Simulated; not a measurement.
# CH₄BNOSi: a spread of methods and bases

Aim: run CH₄BNOSi under a spread of inputs, and see what each costs and gives.

The runs use an electronic-structure code, Gaussian basis; the settings change from run to run.

## 1. The geometry

The geometry comes from an earlier relaxation with PBE0-D4 in a triple-zeta def2 set; it is a stationary point, not always the lowest conformer.

9 atoms, charge 0, spin multiplicity 1.

Atoms are counted from 1 here; the program's logs count them from 0.

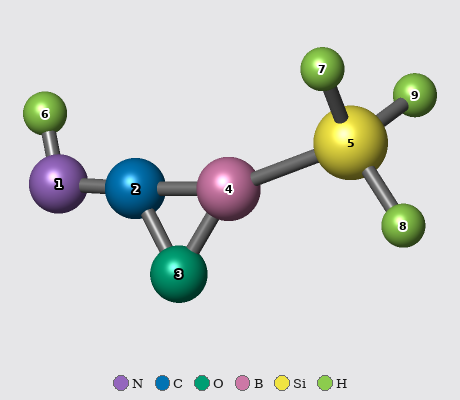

The geometry (nitrogen purple, carbon blue, oxygen teal, boron pink, silicon yellow, hydrogen green); atoms are numbered from 1 in the order of the file.

## 2. B3LYP5/def2-TZVPP

Options: atoms shaken by 0.15 Å.

File in.yaml:

```yaml
crystal:
  periodic: [false, false, false]
  atoms:
    - {symbol: N, position_ang: [2.443159, 1.204516, -0.909076]}
    - {symbol: C, position_ang: [1.464380, 0.670153, -0.450924]}
    - {symbol: O, position_ang: [1.171402, -1.059638, -1.402065]}
    - {symbol: B, position_ang: [0.098477, -0.239652, -0.196849]}
    - {symbol: Si, position_ang: [-1.444434, -0.652827, 0.701563]}
    - {symbol: H, position_ang: [2.078854, 2.274731, -0.242123]}
    - {symbol: H, position_ang: [-2.308616, 0.366961, -0.113416]}
    - {symbol: H, position_ang: [-1.655369, -2.025082, 0.208629]}
    - {symbol: H, position_ang: [-1.537254, -0.902728, 2.033702]}
basis:
  gaussian: {orbitals: def2-TZVPP}
hamiltonian: {xc: {name: B3LYP5}}
```

The run is started by

```
$ dft run in.yaml --threads 2 --pin off --events-out ev --progress --plain --max-ram 4352MiB
```

The program printed:

```text
Functional definition: B3LYP5
  name "B3LYP5"
  cite "Stephens, Devlin, Chabalowski & Frisch, J. Phys. Chem. 98, 11623 (1994) doi:10.1021/j100096a001"
  cite "Becke, Phys. Rev. A 38, 3098 (1988) doi:10.1103/PhysRevA.38.3098"
  cite "Lee, Yang & Parr, Phys. Rev. B 37, 785 (1988) doi:10.1103/PhysRevB.37.785"
  cite "Vosko, Wilk & Nusair, Can. J. Phys. 58, 1200 (1980) doi:10.1139/p80-159"
  parameter a0 = 0.2
  parameter ax = 0.72
  parameter ac = 0.81
  exchange = (1 - a0 - ax)*slater_x + ax*b88_x + a0*exact_x
  correlation = (1 - ac)*vwn5_c + ac*lyp_c
1182 factors; their error is unknown
mean field evaluation 1: about -13174.3278 eV, gradient 7.3e1 eV
mean field evaluation 2: about -13019.4362 eV, gradient 1.9e2 eV
mean field evaluation 4: about -13183.0568 eV, gradient 2.9e1 eV
mean field evaluation 8: about -13185.2186 eV, gradient 5.1e0 eV
mean field evaluation 16: about -13185.2864 eV, gradient 1.1e-3 eV
mean field -13185.28642859 eV, -484.5503389424 hartree, gradient 2.6e-5 eV, S^2 0.000000; 0 other end points of the search recorded, 0 dependent functions left out
reference -13185.28671187 eV, -484.5503493531 hartree; 22, 22 occupied and 200, 200 virtual orbitals, 1182 factors
Total energy: -13185.28671187 eV, -484.5503493531 hartree
```

It took 1.9 s on 2 threads of Intel Xeon 6975P-C, shared host; peak memory 0.4 GiB.

## 3. PBE-QIDH/cc-pVTZ-DK

File in.yaml:

```yaml
crystal:
  periodic: [false, false, false]
  atoms:
    - {symbol: N, position_ang: [2.379997, 1.379934, -0.798936]}
    - {symbol: C, position_ang: [1.412219, 0.643191, -0.552984]}
    - {symbol: O, position_ang: [1.192096, -0.682003, -1.035796]}
    - {symbol: B, position_ang: [0.220272, -0.191228, -0.216193]}
    - {symbol: Si, position_ang: [-1.525843, -0.774862, 0.573989]}
    - {symbol: H, position_ang: [2.277108, 2.272233, -0.321759]}
    - {symbol: H, position_ang: [-2.579297, 0.176293, 0.133343]}
    - {symbol: H, position_ang: [-1.876841, -2.152381, 0.146622]}
    - {symbol: H, position_ang: [-1.411212, -0.717476, 2.054614]}
basis:
  gaussian: {orbitals: cc-pVTZ-DK}
hamiltonian: {xc: {name: PBE-QIDH}}
output: {forces: true}
```

The command is unchanged.

The program printed, shortened:

```text
Functional definition: PBE-QIDH
  name "PBE-QIDH"
  cite "Brémond, Sancho-García, Pérez-Jiménez & Adamo, J. Chem. Phys. 141, 031101 (2014) doi:10.1063/1.4890314"
  cite "Perdew, Burke & Ernzerhof, Phys. Rev. Lett. 77, 3865 (1996) doi:10.1103/PhysRevLett.77.3865"
[...]
1229 factors; integrals over basis functions are off by at most 1.3e-3 eV
[...]
mean field -13192.19243027 eV, -484.8041298232 hartree, gradient 9.9e-6 eV, S^2 0.000000; 0 other end points of the search recorded, 0 dependent functions left out
9 core orbitals not correlated: weight in the atoms' cores, before any rotation towards them, 1.000 or more for the frozen orbitals, at most 0.000 for the correlated occupied ones
reference -13192.19244314 eV, -484.8041302961 hartree; 13, 13 occupied and 188, 188 virtual orbitals, 1229 factors
second order -24.84924335 eV of doubles, -0.00000000 eV of singles
[...]
Total energy: -13200.47552425 eV, -485.1085279127 hartree
Relativity: scalar
Atom 0 at     2.379997     1.379934    -0.798936 Å, force    -0.003693     0.125678     0.059024 eV/Å
Atom 1 at     1.412219     0.643191    -0.552984 Å, force    -0.079243     0.048519     0.069891 eV/Å
Atom 2 at     1.192096    -0.682003    -1.035796 Å, force    -0.019075     0.040223     0.031794 eV/Å
Atom 3 at     0.220272    -0.191228    -0.216193 Å, force     0.149946     0.026545    -0.079778 eV/Å
Atom 4 at    -1.525843    -0.774862     0.573989 Å, force    -0.120616    -0.015515     0.066871 eV/Å
Atom 5 at     2.277108     2.272233    -0.321759 Å, force    -0.034992    -0.248945    -0.092756 eV/Å
Atom 6 at    -2.579297     0.176293     0.133343 Å, force     0.082387    -0.081302     0.033738 eV/Å
Atom 7 at    -1.876841    -2.152381     0.146622 Å, force     0.036206     0.114661     0.031210 eV/Å
Atom 8 at    -1.411212    -0.717476     2.054614 Å, force    -0.010920    -0.009864    -0.119993 eV/Å
Dipole moment:    -0.504924     0.106916     0.356772 e Å
```

Wall time 8.5 s (2 threads of Intel Xeon 6975P-C, shared host); peak memory 0.68 GiB.

Largest force 0.268 eV/Å, dipole 3.01 D.

## 4. B2GP-PLYP/def2-TZVPD

Options: coordinates scaled by 1.25, finite nuclei.

File in.yaml:

```yaml
crystal:
  periodic: [false, false, false]
  atoms:
    - {symbol: N, position_ang: [2.974996, 1.724917, -0.998671]}
    - {symbol: C, position_ang: [1.765274, 0.803988, -0.691230]}
    - {symbol: O, position_ang: [1.490120, -0.852504, -1.294745]}
    - {symbol: B, position_ang: [0.275339, -0.239035, -0.270241]}
    - {symbol: Si, position_ang: [-1.907303, -0.968578, 0.717486]}
    - {symbol: H, position_ang: [2.846384, 2.840291, -0.402199]}
    - {symbol: H, position_ang: [-3.224121, 0.220367, 0.166679]}
    - {symbol: H, position_ang: [-2.346051, -2.690476, 0.183277]}
    - {symbol: H, position_ang: [-1.764015, -0.896845, 2.568267]}
basis:
  gaussian: {orbitals: def2-TZVPD, nuclear_model: gaussian}
hamiltonian: {xc: {name: B2GP-PLYP}}
output: {forces: true}
```

Launched as before.

The program printed, shortened:

```text
Functional definition: B2GP-PLYP
  name "B2GP-PLYP"
  cite "Karton, Tarnopolsky, Lamère, Schatz & Martin, J. Phys. Chem. A 112, 12868 (2008) doi:10.1021/jp801805p"
  cite "Becke, Phys. Rev. A 38, 3098 (1988) doi:10.1103/PhysRevA.38.3098"
  cite "Lee, Yang & Parr, Phys. Rev. B 37, 785 (1988) doi:10.1103/PhysRevB.37.785"
[...]
1536 factors; integrals over basis functions are off by at most 1.9e-3 eV
[...]
mean field -13164.59043113 eV, -483.7897750642 hartree, gradient 6.3e-6 eV, S^2 0.000000; 0 other end points of the search recorded, 0 dependent functions left out; unrestricted orbitals would lower it
9 core orbitals not correlated: weight in the atoms' cores, before any rotation towards them, 1.000 or more for the frozen orbitals, at most 0.000 for the correlated occupied ones
[...]
Total energy: -13175.12200279 eV, -484.1768031842 hartree
Atom 0 at     2.974996     1.724917    -0.998671 Å, force    -6.277739    -1.783781     2.986166 eV/Å
Atom 1 at     1.765274     0.803988    -0.691230 Å, force     2.164837     1.111398    -0.801288 eV/Å
Atom 2 at     1.490120    -0.852504    -1.294745 Å, force    -2.870999     4.533514     3.857094 eV/Å
Atom 3 at     0.275339    -0.239035    -0.270241 Å, force     4.825773    -0.240093    -3.048495 eV/Å
Atom 4 at    -1.907303    -0.968578     0.717486 Å, force    -0.629801     0.007996     0.386881 eV/Å
Atom 5 at     2.846384     2.840291    -0.402199 Å, force    -0.300376    -4.490745    -1.903328 eV/Å
Atom 6 at    -3.224121     0.220367     0.166679 Å, force     2.409096    -2.117489     0.949630 eV/Å
Atom 7 at    -2.346051    -2.690476     0.183277 Å, force     0.876262     3.102508     0.910350 eV/Å
Atom 8 at    -1.764015    -0.896845     2.568267 Å, force    -0.197051    -0.123309    -3.337010 eV/Å
Dipole moment:    -0.807223     0.114976     0.544349 e Å
```

Run time: 13 s. Hardware: 2 threads of Intel Xeon 6975P-C, shared host; peak memory 0.79 GiB.

Largest force 7.177 eV/Å, dipole 4.71 D.

## 5. BHLYP/def2-TZVPD

Options: charge -1, multiplicity 2, atoms shaken by 0.15 Å, a point charge of 2.00 e beside it, the search for lower states set to off.

File in.yaml:

```yaml
crystal:
  periodic: [false, false, false]
  atoms:
    - {symbol: N, position_ang: [2.088505, 1.610696, -0.891385]}
    - {symbol: C, position_ang: [1.309753, 0.627292, -0.309051]}
    - {symbol: O, position_ang: [1.560102, -0.984406, -1.053656]}
    - {symbol: B, position_ang: [0.124351, -0.320936, -0.047016]}
    - {symbol: Si, position_ang: [-1.345451, -0.891473, 0.820985]}
    - {symbol: H, position_ang: [2.223796, 1.984797, -0.241849]}
    - {symbol: H, position_ang: [-2.617051, 0.136344, 0.078523]}
    - {symbol: H, position_ang: [-1.971704, -2.364499, 0.299479]}
    - {symbol: H, position_ang: [-1.337940, -0.688094, 1.952765]}
basis:
  gaussian: {orbitals: def2-TZVPD, point_charges: [{charge: 2.00, position_ang: [7.037, -0.591, -0.515]}]}
total_charge: -1
magnetization: {spin_polarized: true, initial_magnetization: 1}
hamiltonian: {xc: {name: BHLYP}}
scf: {lower_state_search: off}
output: {forces: true}
```

Same command.

The program printed, shortened:

```text
Functional definition: BHLYP
  name "BHLYP"
  cite "Becke, J. Chem. Phys. 98, 1372 (1993) doi:10.1063/1.464304"
  cite "Becke, Phys. Rev. A 38, 3098 (1988) doi:10.1103/PhysRevA.38.3098"
  cite "Lee, Yang & Parr, Phys. Rev. B 37, 785 (1988) doi:10.1103/PhysRevB.37.785"
[...]
1353 factors; their error is unknown
[...]
mean field -13188.06245658 eV, -484.6523560896 hartree, gradient 4.2e-6 eV, S^2 0.766730; 0 other end points of the search recorded, 0 dependent functions left out
[...]
reference -13188.06266883 eV, -484.6523638895 hartree; 23, 22 occupied and 207, 208 virtual orbitals, 1353 factors
Total energy: -13188.06266883 eV, -484.6523638895 hartree
Atom 0 at     2.088505     1.610696    -0.891385 Å, force    -6.944855   -17.384551   -17.953216 eV/Å
Atom 1 at     1.309753     0.627292    -0.309051 Å, force     0.559715    -1.811885    -4.783282 eV/Å
Atom 2 at     1.560102    -0.984406    -1.053656 Å, force    -3.142206     3.229850     3.135774 eV/Å
Atom 3 at     0.124351    -0.320936    -0.047016 Å, force     8.651941     1.607448    -3.573774 eV/Å
Atom 4 at    -1.345451    -0.891473     0.820985 Å, force    -6.002649    -3.343179   -13.865731 eV/Å
Atom 5 at     2.223796     1.984797    -0.241849 Å, force     5.037260    15.128434    21.715777 eV/Å
Atom 6 at    -2.617051     0.136344     0.078523 Å, force     1.830852    -1.481744     1.426670 eV/Å
Atom 7 at    -1.971704    -2.364499     0.299479 Å, force     1.189605     1.992308     1.110564 eV/Å
Atom 8 at    -1.337940    -0.688094     1.952765 Å, force    -0.160620     1.932843    12.920500 eV/Å
Dipole moment:    -1.477039    -0.086174     1.156516 e Å
Checks for a lower state left out: stability, starts, cluster_reference, orbital_swaps, neighbouring_geometries, increment
```

It took 5.5 s on 2 threads of Intel Xeon 6975P-C, shared host; peak memory 0.71 GiB.

Largest force 26.941 eV/Å, ⟨S²⟩ 0.767.

## 6. rPW86-PBE/6-31G

Options: atoms shaken by 0.15 Å, the search for lower states set to full.

File in.yaml:

```yaml
crystal:
  periodic: [false, false, false]
  atoms:
    - {symbol: N, position_ang: [2.444319, 1.290556, -1.025506]}
    - {symbol: C, position_ang: [1.373539, 0.677295, -0.405565]}
    - {symbol: O, position_ang: [1.390818, -0.617358, -1.150276]}
    - {symbol: B, position_ang: [0.253094, -0.003095, -0.326023]}
    - {symbol: Si, position_ang: [-1.435086, -0.753712, 0.318261]}
    - {symbol: H, position_ang: [2.154320, 2.450578, -0.110867]}
    - {symbol: H, position_ang: [-2.368195, 0.027273, 0.100690]}
    - {symbol: H, position_ang: [-2.024432, -2.337824, 0.281916]}
    - {symbol: H, position_ang: [-1.394193, -0.900773, 1.859988]}
basis:
  gaussian: {orbitals: 6-31G}
hamiltonian: {xc: {name: rPW86-PBE}}
scf: {lower_state_search: full}
```

The command is unchanged.

The program printed:

```text
Functional definition: rPW86-PBE
  name "rPW86-PBE"
  cite "Murray, Lee & Langreth, J. Chem. Theory Comput. 5, 2754 (2009) doi:10.1021/ct900365q"
  cite "Perdew, Burke & Ernzerhof, Phys. Rev. Lett. 77, 3865 (1996) doi:10.1103/PhysRevLett.77.3865"
  parent pbe
  exchange = rpw86_x
  correlation = pbe_c
728 factors; integrals over basis functions are off by at most 1.9e-4 eV
mean field evaluation 1: about -13196.4068 eV, gradient 5.0e1 eV
mean field evaluation 2: about -13196.3875 eV, gradient 5.0e1 eV
mean field evaluation 4: about -13198.1335 eV, gradient 4.1e1 eV
mean field evaluation 8: about -13202.3531 eV, gradient 5.6e-1 eV
mean field evaluation 16: about -13202.3503 eV, gradient 2.3e-3 eV
mean field -13202.35028539 eV, -485.1774241137 hartree, gradient 2.2e-5 eV, S^2 0.000000; 0 other end points of the search recorded, 0 dependent functions left out
reference -13202.35038094 eV, -485.1774276252 hartree; 22, 22 occupied and 35, 35 virtual orbitals, 728 factors
Total energy: -13202.35038094 eV, -485.1774276252 hartree
```

It took 1.1 s on 2 threads of Intel Xeon 6975P-C, shared host; peak memory 0.4 GiB.

(Continued in part 2 of 2.)
